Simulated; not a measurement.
# Sc2Co: energy against volume

The task, for Sc2Co: follow energy and moments against volume.

Computed with an electronic-structure code (DFT PBE, scalar-relativistic, plane waves, PAW, unless a step's input says otherwise).

## 1. The structure to begin with

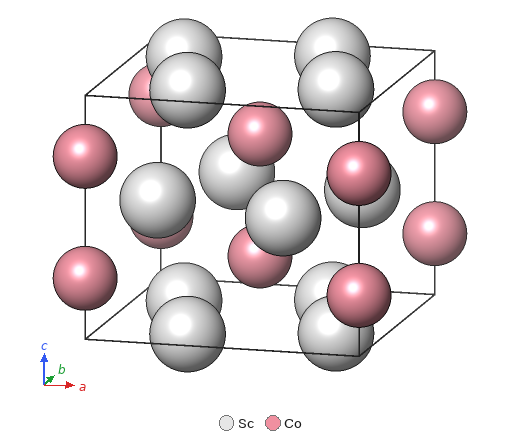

The starting structure, seen slightly off an axis (scandium white, cobalt pink). Atoms on the faces are drawn again on the opposite ones. The cell drawn here is the conventional one.

As a file:

```xyz
6
Lattice="-3.1885 3.1885 2.8090 3.1885 -3.1885 2.8090 3.1885 3.1885 -2.8090" Properties=species:S:1:pos:R:3 pbc="T T T"
Sc    1.1121    4.3006    0.0000
Sc    2.0764    1.1121    0.0000
Sc    2.0764   -1.1121    2.8090
Sc    1.1121    2.0764    2.8090
Co    0.0000    0.0000    1.4045
Co    0.0000    0.0000    4.2135
```

Source of the structure: the Crystallography Open Database. It is taken as it stands there.

## 2. The base run, which the others are set against

Input file input.yaml:

```yaml
crystal:
  lattice:
    - [-3.1885, 3.1885, 2.809]
    - [3.1885, -3.1885, 2.809]
    - [3.1885, 3.1885, -2.809]
  atoms:
    - { symbol: Sc, position: [0.6744, 0.1744, 0.8488] }
    - { symbol: Sc, position: [0.1744, 0.3256, 0.5] }
    - { symbol: Sc, position: [0.3256, 0.8256, 0.1512] }
    - { symbol: Sc, position: [0.8256, 0.6744, 0.5] }
    - { symbol: Co, position: [0.25, 0.25, 0.0] }
    - { symbol: Co, position: [0.75, 0.75, 0.0] }
basis:
  ecutwfc: 420
kpoints:
  mp_grid: { grid: [8, 8, 8] }
hamiltonian:
  xc: pbe
scf:
  occupations: { method: gaussian, width: 0.1 }
output:
  forces: true
  stress: true
  eigenvalues: true
  populations: true
  write_density: true
  write_potential: true
  elf: true
  volumetric_format: npy
```

Its results, from an earlier run: -3132.8402 eV/atom at zero smearing, pressure -2.14 GPa, largest force 0.203 eV/Å, no gap on the mesh, in 7 SCF cycles and 18 s.

## 3. V/V0 = 1.06, start: large parallel starting moments

Input file input.yaml:

```yaml
crystal:
  lattice:
    - [-3.2510354843, 3.2510354843, 2.8640924182]
    - [3.2510354843, -3.2510354843, 2.8640924182]
    - [3.2510354843, 3.2510354843, -2.8640924182]
  atoms:
    - { symbol: Sc, position: [0.6744, 0.1744, 0.8488] }
    - { symbol: Sc, position: [0.1744, 0.3256, 0.5] }
    - { symbol: Sc, position: [0.3256, 0.8256, 0.1512] }
    - { symbol: Sc, position: [0.8256, 0.6744, 0.5] }
    - { symbol: Co, position: [0.25, 0.25, 0.0], spin: 4.5 }
    - { symbol: Co, position: [0.75, 0.75, 0.0], spin: 4.5 }
basis:
  ecutwfc: 420
kpoints:
  mp_grid: { grid: [8, 8, 8] }
hamiltonian:
  xc: pbe
scf:
  occupations: { method: gaussian, width: 0.1 }
  lower_state_search: "off"
output:
  forces: true
  stress: true
  eigenvalues: true
  populations: true
magnetization:
  spin_polarized: true
```

Command:

```
$ dft run input.yaml --threads 1 --pin off --max-ram 2560MiB --backend cpu --events-out ev --progress --plain --runs-dir out
```

Standard output, cut to the lines that bear on the results:

```text
Warning: RAYON_NUM_THREADS=1 ignored (pool sized by the plan → 1); use --threads N
[...]
Pseudopotentials: kind: paw
Pseudopotential: Sc, paw, valence charge 11, recommended cutoff 420 eV (normal), Sc.paw
Pseudopotential: Co, paw, valence charge 17, recommended cutoff 420 eV (normal), Co.paw
Functional definition: PBE
[...]
Crystal: 6 atoms, lattice volume = 121.085 Å³
Basis set: ecut = 420 eV, 2353 PW (Γ), exchange–correlation on 80×80×80 points (8 copies of the dense FFT grid, shifted against one another)
Bands: 53, of which v1, the nominal top of the filled ones, is band 39 counted from 1 (38 counted from 0)
Symmetry: 16 space group operations
Space group: I4/mcm (ITA 140), of the structure as read, at distance tolerance 4.9e-5 Å
Magnetic group: BNS 140.541 (UNI 1201), of the structure as read, at distance tolerance 4.9e-5 Å
k-points: 59 of 512
[...]
Starting moments: Σ|m| = 9 μB on 2 of 6 sites
[...]
SCF iter   1: F=—  HF=-18795.754056 eV  |F-HF|=—  |Δ(HF+E_count)|=         —  Δρ=2.58e-1 (↑1.14e-1 ↓2.58e-1)  dr2=4.13e1  dr2_m=3.75e1  M=1.740 μB ∫|m|=2.515 μB  β_m=0.30  ethr=3.10e-3  ⟨swp⟩=4.6  Hψ=19787  notcnv=0
[...]
spin=Collinear: Kerker preconditioning applied to the charge; magnetization (m = ρ↑ − ρ↓) channel mixes plain (no charge-response kernel on spin).
[...]
spin-set hold released at iteration 9 (site moments contracting): the magnetisation degrees of freedom join the quasi-Newton model from the next iteration; the mixer history was flushed
[...]
WARN: the starting moments were not kept: the SCF closed with an absolute magnetisation of 1.3e-4 μB, where they sum to 9 μB in size (2 sites). That is at most 0.1 of that sum. Measured as dr2_m measures the in/out step, that magnetisation stands 3.6e-9 eV from none, at or under the [...]
SCF converged after 28 iterations
Magnetization: 0.0000 μB (39.0000 up, 39.0000 down)
Absolute magnetization: 0.0001 μB (∫|ρ↑−ρ↓|, with the PAW one-centre terms)
Spin contamination: 0.0000 ħ² per cell (⟨S²⟩ above its minimum at these occupations)
Per-site moments (μB) at R_I (Å): [(7.916487532137704e-6, 1.1534246428764963), (7.916487532322747e-6, 1.1534246428764963), (7.916487532126095e-6, 1.1534246428764963), (7.916487532090408e-6, 1.1534246428764963), (-2.2728671193910743e-5, 1.1534246428764963), (-2.272867119401996e-5, [...]
Free energy (F): -18796.872323 eV
[...]
E sigma→0 (E₀):  -18796.854672 eV
Entropy (-TS):   -0.035301 eV (-5.884 meV/atom)
Fermi energy:    10.840486 eV
[...]
--- Forces (eV/Å), atoms counted from 1 ---
  atom   1  Sc     0.19798034     0.19798034     0.00000000
  atom   2  Sc    -0.19798034     0.19798034     0.00000000
  atom   3  Sc    -0.19798034    -0.19798034     0.00000000
  atom   4  Sc     0.19798034    -0.19798034    -0.00000000
  atom   5  Co     0.00000000     0.00000000    -0.00000000
  atom   6  Co    -0.00000000     0.00000000     0.00000000
[...]
--- Stress (GPa, compression-positive) ---
       -6.614080       0.000000      -0.000000
        0.000000      -6.614080       0.000000
       -0.000000      -0.000000      -5.893629
  P = ⅓ Tr σ = -6.3739 GPa (-63.739 kbar)
--- Band table (eV; the first three rows and the last of 118) ---
[...]
--- Löwdin populations: 6 sites ---
  site symbol       q [e]    m [muB]
     0     Sc     10.7676     0.0000
     1     Sc     10.7676     0.0000
     2     Sc     10.7676     0.0000
     3     Sc     10.7676     0.0000
     4     Co     17.0094    -0.0000
     5     Co     17.0094    -0.0000
  spilling = 0.011674 (of n_electrons = 78.000000)
```

It took 92 s on 1 thread of Intel Xeon at 2.80GHz (Skylake/Cascade Lake), shared host; peak memory 0.81 GiB.

This run gives -3132.8091 eV/atom at zero smearing, pressure -6.37 GPa, largest force 0.280 eV/Å and no gap on the mesh. The moments have vanished. The log warns that the starting moments were lost.

## 4. V/V0 = 1.12, start: large parallel starting moments

Edit input.yaml of step 3 so:

```diff
@@ -2,5 +2,5 @@
   lattice:
-    - [-3.2510354843, 3.2510354843, 2.8640924182]
-    - [3.2510354843, -3.2510354843, 2.8640924182]
-    - [3.2510354843, 3.2510354843, -2.8640924182]
+    - [-3.3112534888, 3.3112534888, 2.9171431864]
+    - [3.3112534888, -3.3112534888, 2.9171431864]
+    - [3.3112534888, 3.3112534888, -2.9171431864]
   atoms:
```

Command:

```
$ dft run input.yaml --threads 1 --pin off --max-ram 2560MiB --backend cpu --events-out ev --progress --plain --runs-dir out
```

Standard output, cut to the lines that bear on the results:

```text
Warning: RAYON_NUM_THREADS=1 ignored (pool sized by the plan → 1); use --threads N
[...]
[... 4 set-up lines as earlier in the session ...]
[...]
Crystal: 6 atoms, lattice volume = 127.939 Å³
Basis set: ecut = 420 eV, 2529 PW (Γ), exchange–correlation on 80×80×80 points (8 copies of the dense FFT grid, shifted against one another)
Bands: 53, of which v1, the nominal top of the filled ones, is band 39 counted from 1 (38 counted from 0)
[... 1 set-up line as earlier in the session ...]
Space group: I4/mcm (ITA 140), of the structure as read, at distance tolerance 5.0e-5 Å
Magnetic group: BNS 140.541 (UNI 1201), of the structure as read, at distance tolerance 5.0e-5 Å
k-points: 59 of 512
[...]
Starting moments: Σ|m| = 9 μB on 2 of 6 sites
[...]
WARN: the starting moments were not kept: the SCF closed with an absolute magnetisation of 1.1e-4 μB, where they sum to 9 μB in size (2 sites). That is at most 0.1 of that sum. Measured as dr2_m measures the in/out step, that magnetisation stands 2.5e-9 eV from none, at or under the [...]
Free energy (F): -18796.528758 eV
[...]
E sigma→0 (E₀):  -18796.510751 eV
Entropy (-TS):   -0.036013 eV (-6.002 meV/atom)
Fermi energy:    10.124013 eV
[...]
--- Forces (eV/Å), atoms counted from 1 ---
  atom   1  Sc     0.24112645     0.24112645     0.00000000
  atom   2  Sc    -0.24112645     0.24112645    -0.00000000
  atom   3  Sc    -0.24112645    -0.24112645     0.00000000
  atom   4  Sc     0.24112645    -0.24112645    -0.00000000
  atom   5  Co     0.00000000     0.00000000     0.00000000
  atom   6  Co     0.00000000     0.00000000     0.00000000
[...]
--- Stress (GPa, compression-positive) ---
       -9.752405       0.000000      -0.000000
        0.000000      -9.752405      -0.000000
        0.000000       0.000000      -9.086151
  P = ⅓ Tr σ = -9.5303 GPa (-95.303 kbar)
--- Band table (eV; the first three rows and the last of 118) ---
[...]
--- Löwdin populations: 6 sites ---
  site symbol       q [e]    m [muB]
     0     Sc     10.7499    -0.0000
     1     Sc     10.7499    -0.0000
     2     Sc     10.7499    -0.0000
     3     Sc     10.7499    -0.0000
     4     Co     17.0189     0.0000
     5     Co     17.0189     0.0000
  spilling = 0.012342 (of n_electrons = 78.000000)
```

It took 88 s on 1 thread of Intel Xeon at 2.80GHz (Skylake/Cascade Lake), shared host; peak memory 0.84 GiB.

This run gives -3132.7518 eV/atom at zero smearing, pressure -9.53 GPa, largest force 0.341 eV/Å and no gap on the mesh. The moments have vanished. The log warns that the starting moments were lost.

## 5. V/V0 = 1.2, start: large parallel starting moments

Edit input.yaml of step 4 so:

```diff
@@ -2,5 +2,5 @@
   lattice:
-    - [-3.3112534888, 3.3112534888, 2.9171431864]
-    - [3.3112534888, -3.3112534888, 2.9171431864]
-    - [3.3112534888, 3.3112534888, -2.9171431864]
+    - [-3.3882868478, 3.3882868478, 2.9850079208]
+    - [3.3882868478, -3.3882868478, 2.9850079208]
+    - [3.3882868478, 3.3882868478, -2.9850079208]
   atoms:
```

Command:

```
$ dft run input.yaml --threads 1 --pin off --max-ram 2560MiB --backend cpu --events-out ev --progress --plain --runs-dir out
```

Standard output, cut to the lines that bear on the results:

```text
Warning: RAYON_NUM_THREADS=1 ignored (pool sized by the plan → 1); use --threads N
[...]
[... 4 set-up lines as earlier in the session ...]
[...]
Crystal: 6 atoms, lattice volume = 137.077 Å³
Basis set: ecut = 420 eV, 2693 PW (Γ), exchange–correlation on 80×80×80 points (8 copies of the dense FFT grid, shifted against one another)
Bands: 53, of which v1, the nominal top of the filled ones, is band 39 counted from 1 (38 counted from 0)
[... 1 set-up line as earlier in the session ...]
Space group: I4/mcm (ITA 140), of the structure as read, at distance tolerance 5.2e-5 Å
Magnetic group: BNS 140.541 (UNI 1201), of the structure as read, at distance tolerance 5.2e-5 Å
k-points: 59 of 512
[...]
Starting moments: Σ|m| = 9 μB on 2 of 6 sites
[...]
WARN: the starting moments were not kept: the SCF closed with an absolute magnetisation of 5.7e-5 μB, where they sum to 9 μB in size (2 sites). That is at most 0.1 of that sum. Measured as dr2_m measures the in/out step, that magnetisation stands 5.6e-10 eV from none, at or under the [...]
Free energy (F): -18795.894844 eV
[...]
E sigma→0 (E₀):  -18795.876292 eV
Entropy (-TS):   -0.037104 eV (-6.184 meV/atom)
Fermi energy:    9.275639 eV
[...]
--- Forces (eV/Å), atoms counted from 1 ---
  atom   1  Sc     0.28480280     0.28480280     0.00000000
  atom   2  Sc    -0.28480280     0.28480280    -0.00000000
  atom   3  Sc    -0.28480280    -0.28480280     0.00000000
  atom   4  Sc     0.28480280    -0.28480280    -0.00000000
  atom   5  Co     0.00000000     0.00000000     0.00000000
  atom   6  Co     0.00000000     0.00000000     0.00000000
[...]
--- Stress (GPa, compression-positive) ---
      -12.705342       0.000000       0.000000
        0.000000     -12.705342      -0.000000
       -0.000000      -0.000000     -12.067017
  P = ⅓ Tr σ = -12.4926 GPa (-124.926 kbar)
--- Band table (eV; the first three rows and the last of 118) ---
[...]
--- Löwdin populations: 6 sites ---
  site symbol       q [e]    m [muB]
     0     Sc     10.7296    -0.0000
     1     Sc     10.7296    -0.0000
     2     Sc     10.7296    -0.0000
     3     Sc     10.7296    -0.0000
     4     Co     17.0289     0.0000
     5     Co     17.0289     0.0000
  spilling = 0.013124 (of n_electrons = 78.000000)
```

Run time: 1.9 min. Hardware: 1 thread of Intel Xeon at 2.80GHz (Skylake/Cascade Lake), shared host; peak memory 0.87 GiB.

This run gives -3132.6460 eV/atom at zero smearing, pressure -12.49 GPa, largest force 0.403 eV/Å and no gap on the mesh. The moments have vanished. The log warns that the starting moments were lost.

## 6. V/V0 = 1.3, start: large parallel starting moments

Edit input.yaml of step 5 so:

```diff
@@ -2,5 +2,5 @@
   lattice:
-    - [-3.3882868478, 3.3882868478, 2.9850079208]
-    - [3.3882868478, -3.3882868478, 2.9850079208]
-    - [3.3882868478, 3.3882868478, -2.9850079208]
+    - [-3.4799062076, 3.4799062076, 3.0657226085]
+    - [3.4799062076, -3.4799062076, 3.0657226085]
+    - [3.4799062076, 3.4799062076, -3.0657226085]
   atoms:
```

Command:

```
$ dft run input.yaml --threads 1 --pin off --max-ram 2560MiB --backend cpu --events-out ev --progress --plain --runs-dir out
```

Standard output, cut to the lines that bear on the results:

```text
Warning: RAYON_NUM_THREADS=1 ignored (pool sized by the plan → 1); use --threads N
[...]
[... 4 set-up lines as earlier in the session ...]
[...]
Crystal: 6 atoms, lattice volume = 148.501 Å³
Basis set: ecut = 420 eV, 2919 PW (Γ), exchange–correlation on 80×80×80 points (8 copies of the dense FFT grid, shifted against one another)
Bands: 53, of which v1, the nominal top of the filled ones, is band 39 counted from 1 (38 counted from 0)
[... 1 set-up line as earlier in the session ...]
Space group: I4/mcm (ITA 140), of the structure as read, at distance tolerance 5.3e-5 Å
Magnetic group: BNS 140.541 (UNI 1201), of the structure as read, at distance tolerance 5.3e-5 Å
k-points: 59 of 512
[...]
Starting moments: Σ|m| = 9 μB on 2 of 6 sites
[...]
WARN: the starting moments were not kept: the SCF closed with an absolute magnetisation of 5.0e-4 μB, where they sum to 9 μB in size (2 sites). That is at most 0.1 of that sum. Measured as dr2_m measures the in/out step, that magnetisation stands 7.5e-8 eV from none, at or under the [...]
Free energy (F): -18794.914881 eV
[...]
E sigma→0 (E₀):  -18794.895396 eV
Entropy (-TS):   -0.038969 eV (-6.495 meV/atom)
Fermi energy:    8.356620 eV
[...]
--- Forces (eV/Å), atoms counted from 1 ---
  atom   1  Sc     0.32234189     0.32234189     0.00000000
  atom   2  Sc    -0.32234189     0.32234189     0.00000000
  atom   3  Sc    -0.32234189    -0.32234189    -0.00000000
  atom   4  Sc     0.32234189    -0.32234189     0.00000000
  atom   5  Co    -0.00000000     0.00000000     0.00000000
  atom   6  Co     0.00000000    -0.00000000     0.00000000
[...]
--- Stress (GPa, compression-positive) ---
      -14.994427       0.000000       0.000000
        0.000000     -14.994427       0.000000
        0.000000       0.000000     -14.352720
  P = ⅓ Tr σ = -14.7805 GPa (-147.805 kbar)
--- Band table (eV; the first three rows and the last of 118) ---
[...]
--- Löwdin populations: 6 sites ---
  site symbol       q [e]    m [muB]
     0     Sc     10.7089    -0.0001
     1     Sc     10.7089    -0.0001
     2     Sc     10.7089    -0.0001
     3     Sc     10.7089    -0.0001
     4     Co     17.0383     0.0001
     5     Co     17.0383     0.0001
  spilling = 0.013946 (of n_electrons = 78.000000)
```

It took 2.5 min on 1 thread of Intel Xeon at 2.80GHz (Skylake/Cascade Lake), shared host; peak memory 0.9 GiB.

Read-out: -3132.4826 eV/atom at zero smearing, pressure -14.78 GPa, largest force 0.456 eV/Å and no gap on the mesh. The moments have vanished. The log warns that the starting moments were lost.

## 7. The sweep of the volume side by side

The cell is scaled evenly at fixed fractional positions; V0 is the volume of the base cell. Start: large parallel starting moments.

```
V/V0  energy above the lowest (meV/atom)  pressure (GPa)
1.06                                0.00            -6.4
1.12                                57.3            -9.5
1.20                                 163           -12.5
1.30                                 327           -14.8
```

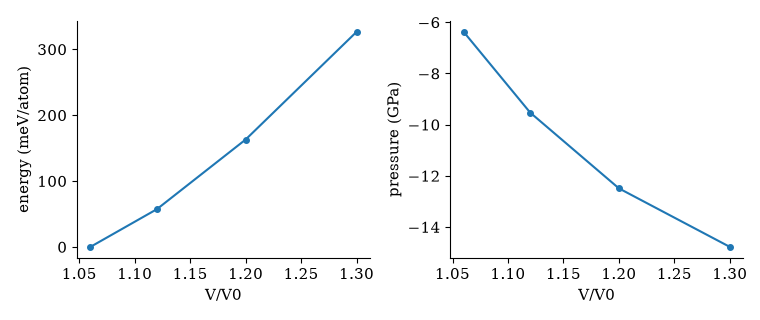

Energy above the lowest point and pressure against volume.

## 8. What came out

```
                                             quantity        value
lowest point, start “large parallel starting moments”  V/V0 = 1.06
```

In words: For the start “large parallel starting moments” the lowest point lies at V/V0 = 1.06, the smallest volume tried; all points are expanded cells, and the minimum lies below them. From this start no run keeps a moment; that shows where this start leads, and other orders were not tried at these volumes.
